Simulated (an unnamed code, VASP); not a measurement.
# BiPd in two plane-wave programs, part 2 of 2

Aim: how closely do two programs agree when they are given the same cell, functional and k mesh?  The cell is taken from a series of runs on this material, whose earlier steps may have relaxed or scaled it; both programs get it as it stands.

VASP 6.6.1 and the unnamed code.

So far. Step 2 (VASP: single point, PBEsol): The run ends at a pressure of -5.32 GPa, with forces up to 0.14 eV/Å.

## (3) the unnamed code: single point, PBEsol

Level of this step: the unnamed code beside VASP: Kohn-Sham DFT, plane waves, PBEsol (unnamed code).

The unnamed code runs on its default PAW (the set named soft_2) files.

The same cell, functional, mesh and smearing now go to the unnamed code, which takes its cutoff from its data sets.

Input file input.yaml:

```yaml
crystal:
  lattice:
    - [5.734309, 0.0, 0.0]
    - [0.0, 10.852241, 0.0]
    - [-1.107212, 0.0, 5.642547]
  atoms:
    - { symbol: Bi, position: [0.113138, 0.287202, 0.151408] }
    - { symbol: Bi, position: [0.886862, 0.787202, 0.848592] }
    - { symbol: Bi, position: [0.640548, 0.292496, 0.603173] }
    - { symbol: Bi, position: [0.359452, 0.792496, 0.396827] }
    - { symbol: Bi, position: [0.116697, 0.509037, 0.656428] }
    - { symbol: Bi, position: [0.883303, 0.009037, 0.343572] }
    - { symbol: Bi, position: [0.649304, 0.504929, 0.105348] }
    - { symbol: Bi, position: [0.350696, 0.004929, 0.894652] }
    - { symbol: Pd, position: [0.170454, 0.559269, 0.175961] }
    - { symbol: Pd, position: [0.829546, 0.059269, 0.824039] }
    - { symbol: Pd, position: [0.597656, 0.566519, 0.591362] }
    - { symbol: Pd, position: [0.402344, 0.066519, 0.408638] }
    - { symbol: Pd, position: [0.842657, 0.735346, 0.332225] }
    - { symbol: Pd, position: [0.157343, 0.235346, 0.667775] }
    - { symbol: Pd, position: [0.406266, 0.730304, 0.912169] }
    - { symbol: Pd, position: [0.593734, 0.230304, 0.087831] }
kpoints:
  mp_grid: { grid: [4, 2, 4] }
hamiltonian:
  xc: pbesol
scf:
  occupations: { method: gaussian, width: 0.1 }
output:
  forces: true
  stress: true
  eigenvalues: true
```

Run with:

```console
dft run input.yaml --threads 4 --pin off --max-ram 16384MiB --backend cpu --events-out ev --progress --plain --runs-dir out
```

Numbers of over 12 decimals in the logs are rounded to 6 here.

The log of the run:

```text
Engine: dft, x86_64-unknown-linux-gnu
Pseudopotentials: kind: paw
Pseudopotential: Bi, paw, valence charge 15, recommended cutoff 420 eV (normal), Bi.paw
Pseudopotential: Pd, paw, valence charge 18, recommended cutoff 420 eV (normal), Pd.paw
Functional definition: PBEsol
  exchange = pbesol_x
  correlation = pbesol_c
Crystal: 16 atoms, lattice volume = 351.136 Å³
Basis set: ecut = 420 eV, 6897 PW (Γ), exchange–correlation on 80×150×80 points (8 copies of the dense FFT grid, shifted against one another)
Bands: 159, of which v1, the nominal top of the filled ones, is band 132 counted from 1 (131 counted from 0)
Symmetry: 2 space group operations
Space group: P21 (ITA 4), of the structure as read, at distance tolerance 7.1e-5 Å
k-points: 20 of 32
Non-local potential: Bi, projectors of the file, l = 0: 2, l = 1: 2, l = 2: 2, l = 3: 2
Non-local potential: Pd, projectors of the file, l = 0: 2, l = 1: 2, l = 2: 2, l = 3: 1
PAW form: soft (Blöchl's): semilocal exchange-correlation on the pseudo side does not see the compensation charge
PAW frozen core: Bi, regenerated for the run's functional, and the local potential with it (the file was generated under x = pbe(κ = 0.804, μ = 0.219515), c = pbe(β = 0.066725))
PAW frozen core: Pd, regenerated for the run's functional, and the local potential with it (the file was generated under x = pbe(κ = 0.804, μ = 0.219515), c = pbe(β = 0.066725))
PAW one-centre angular grid: Bi, 590 points (default); XC on 64 Gauss nodes
PAW one-centre angular grid: Pd, 590 points (default); XC on 64 Gauss nodes
Initial density: superposition of atomic densities (neutral atoms: chi_scale 0, normalization atom), corrected by the library's trained network
Initial wavefunctions: pseudopotential atomic-orbital guess
Functional: x = pbesol(κ = 0.804, μ = 0.123457), c = pbesol(β = 0.046)
SCF iter   1: F=—  HF=-153194.192646 eV  |F-HF|=—  |Δ(HF+E_count)|=         —  Δρ=9.15e-3  dr2=3.92e-1  ethr=1.77e-3  ⟨swp⟩=5.2  Hψ=11296  notcnv=0  defer=107
preconditioner: auto → Kerker (q_TF=auto, 2.602 Å⁻¹)  [metal: Δε(μ)=0.012 eV  Ē_g=15.334 eV  σ=0.100 eV  W_gap=0.07  n_scr=112 (ndim 8)  ℏωp=28.0 eV  f_vac=0.000  D(μ)=10.09/eV (n_scr^D=62)]
SCF iter   2: F=—  HF=-153194.137958 eV  |F-HF|=—  |Δ(HF+E_count)|=   5.47e-2  Δρ=3.57e-3  dr2=7.29e-2  ethr=1.48e-4  ⟨swp⟩=1.1  Hψ=3662  notcnv=0  defer=146
SCF iter   3: F=—  HF=-153194.126812 eV  |F-HF|=—  |Δ(HF+E_count)|=   1.11e-2  Δρ=8.22e-4  dr2=4.67e-3  ethr=2.76e-5  ⟨swp⟩=2.0  Hψ=3704  notcnv=0  defer=146
SCF iter   4: F=—  HF=-153194.125933 eV  |F-HF|=—  |Δ(HF+E_count)|=   8.79e-4  Δρ=1.86e-4  dr2=3.37e-4  ethr=1.77e-6  ⟨swp⟩=2.0  Hψ=3852  notcnv=0  defer=146
SCF iter   5: F=—  HF=-153194.125886 eV  |F-HF|=—  |Δ(HF+E_count)|=   4.71e-5  Δρ=5.59e-5  dr2=2.02e-5  ethr=1.28e-7  ⟨swp⟩=2.0  Hψ=3930  notcnv=0  defer=146
SCF iter   6: F=—  HF=-153194.125362 eV  |F-HF|=—  |Δ(HF+E_count)|=   5.24e-4  Δρ=1.40e-5  dr2=9.88e-7  ethr=7.65e-9  ⟨swp⟩=2.0  Hψ=3994  notcnv=0  defer=146
SCF iter   7: F=-153194.125362 eV  HF=-153194.125362 eV  |F-HF|=4.71e-8  |Δ(HF+E_count)|=   9.22e-8  Δρ=4.13e-6  dr2=8.46e-8  ethr=3.79e-11  ⟨swp⟩=12.2  Hψ=17597  notcnv=0
SCF 1 converged in 7 iterations: F = -153194.125362 eV  dr2 = 8.46e-8
  greatest PAW one-centre occupation: 0.999 electrons in one spin orbital (limit 2), on the Pd atom at site 15 (counted from 0), in its partial waves of l = 0
SCF converged after 7 iterations
Free energy (F): -153194.125362 eV
Harris-Foulkes:  -153194.125362 eV  (|F-HF|=4.71e-8)
Internal energy: -153194.076859 eV  (E = F + TS)
E sigma→0 (E₀):  -153194.101110 eV
Entropy (-TS):   -0.048503 eV (-3.031 meV/atom)
Fermi energy:    15.035407 eV
--- Per-component energies (eV) ---
  E_band       = -2069.531095
  E_kinetic    = 6537.892291
  E_local      = -28962.645161  (includes V_loc(G=0)·N_el)
  E_nonlocal   = 6263.287877
  E_hartree    = 10944.416549
  E_xc         = -2542.015640
  E_vxc        = -2840.716242  (∫ρ·V_xc dr)
  E_paw        = -113568.701550  (= ΣΔE_a)
  E_vpaw       = -4956.179138  (= ΣTr[D̂ρ^β])
  E_aug_tail   = -0.002165  (compensation charges beyond the density's cutoff)
  E_ewald      = -31869.447270
  E_core_change = 3.138211  (= ΣΔE_core)
  E_smearing   = -0.048503  (= −TS)
  E_closure    = -0.000000  (closes the sum)
  Σ components = -153194.125362   (vs F -153194.125362, Δ=0.00e0)
--- Forces (eV/Å), atoms counted from 1 ---
  atom   1  Bi     0.06276658    -0.01149942     0.01839461
  atom   2  Bi    -0.06276658    -0.01149942    -0.01839461
  atom   3  Bi    -0.02775141    -0.07304690    -0.01490510
  atom   4  Bi     0.02775141    -0.07304690     0.01490510
  atom   5  Bi     0.04786876     0.00112450    -0.00175111
  atom   6  Bi    -0.04786876     0.00112450     0.00175111
  atom   7  Bi    -0.04992192     0.07025388    -0.01815078
  atom   8  Bi     0.04992192     0.07025388     0.01815078
  atom   9  Pd     0.03081633     0.12006454     0.03519881
  atom  10  Pd    -0.03081633     0.12006454    -0.03519881
  atom  11  Pd    -0.06252440     0.10582841    -0.05503051
  atom  12  Pd     0.06252440     0.10582841     0.05503051
  atom  13  Pd    -0.07064139    -0.10295244    -0.05295980
  atom  14  Pd     0.07064139    -0.10295244     0.05295980
  atom  15  Pd     0.04559529    -0.10977204     0.02987816
  atom  16  Pd    -0.04559529    -0.10977204    -0.02987816
  max |Σ_I F_I| component: 1.07e-6 eV/Å
--- Stress (GPa, compression-positive) ---
       -5.015325      -0.000000       0.149146
       -0.000000      -5.344996       0.000000
        0.149146       0.000000      -5.044821
  P = ⅓ Tr σ = -5.1350 GPa (-51.350 kbar)
--- Band table (eV; the first three rows and the last of 20) ---
  k-point 0: bands = [... 128 lower, 13.6175, 13.7399, 13.7982, 14.3309, 15.3418, 15.4720, 15.4879, 15.8173, ... 23 higher]
  k-point 1: bands = [... 128 lower, 13.9309, 14.0463, 14.1734, 14.1936, 15.0849, 15.3211, 15.6142, 15.7601, ... 23 higher]
  k-point 2: bands = [... 128 lower, 14.0152, 14.0302, 14.4714, 14.5192, 14.9533, 14.9603, 15.4089, 15.4557, ... 23 higher]
  k-point 19: bands = [... 128 lower, 15.8558, 15.8558, 15.9851, 15.9851, 16.1555, 16.1555, 16.2374, 16.2374, ... 23 higher]
```

Elapsed: 23 s, on 4 threads of AMD EPYC 9R14 (Zen 4), shared host; peak memory 1.7 GiB.

The run ends at a pressure of -5.14 GPa, with forces up to 0.14 eV/Å.

## (4) Differences

Known differences besides the PAW data sets themselves: the data sets hold 264 valence electrons in the unnamed code (default PAW (the set named soft_2) files) and 200 in VASP; the cutoff is 420 eV in the unnamed code and 400 eV in VASP; the unnamed code makes its cores anew for this functional, VASP keeps those of its PBE data sets. Total energies have different zeros and are not compared.

Compared:

```
      quantity  unnamed  VASP  difference
pressure (GPa)   -5.14  -5.32       +0.19
```

Forces on 10 of the 16 atoms, picked by the larger force of the two programs (eV/Å; atoms numbered as in POSCAR):

```
atom         unnamed x, y, z            VASP x, y, z
 Bi7   -0.050, 0.070, -0.018   -0.048, 0.066, -0.019
 Bi8     0.050, 0.070, 0.018     0.048, 0.066, 0.019
 Pd9     0.031, 0.120, 0.035     0.030, 0.123, 0.034
Pd10   -0.031, 0.120, -0.035   -0.030, 0.123, -0.034
Pd11   -0.063, 0.106, -0.055   -0.062, 0.108, -0.054
Pd12     0.063, 0.106, 0.055     0.062, 0.108, 0.054
Pd13  -0.071, -0.103, -0.053  -0.070, -0.105, -0.052
Pd14    0.071, -0.103, 0.053    0.070, -0.105, 0.052
Pd15    0.046, -0.110, 0.030    0.045, -0.111, 0.029
Pd16  -0.046, -0.110, -0.030  -0.045, -0.111, -0.029
```

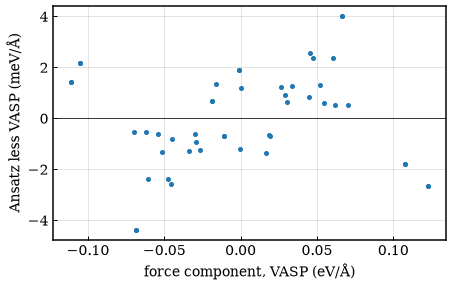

Difference of the force components against their size.

The forces differ by 1.9 meV/Å r.m.s., which is 3.1 % of the r.m.s. force of 0.06 eV/Å (both taken over all components).

## (5) Outcome

```
r.m.s. force difference (single point, PBEsol) : 1.9 meV/Å
```

What this shows: The r.m.s. force difference is 1.9 meV/Å (single point, PBEsol), within the 12 meV/Å picked in this series as the mark of a large difference. Differences of this kind measure data sets and numerical settings, not the functional's error against experiment.

[Lines on the potential files, build, host, timing and source positions are cut from VASP's logs without a mark.]

[Logs are printed without paths, hosts, clocks, repeated set-up lines and the standing remarks that a program may print on its own settings, such as how far it seeks lower states.]

[Hosts, paths, dates, database ids (printed as entryN), source tags and the programs' standing remarks are cut or masked in the printed files.]
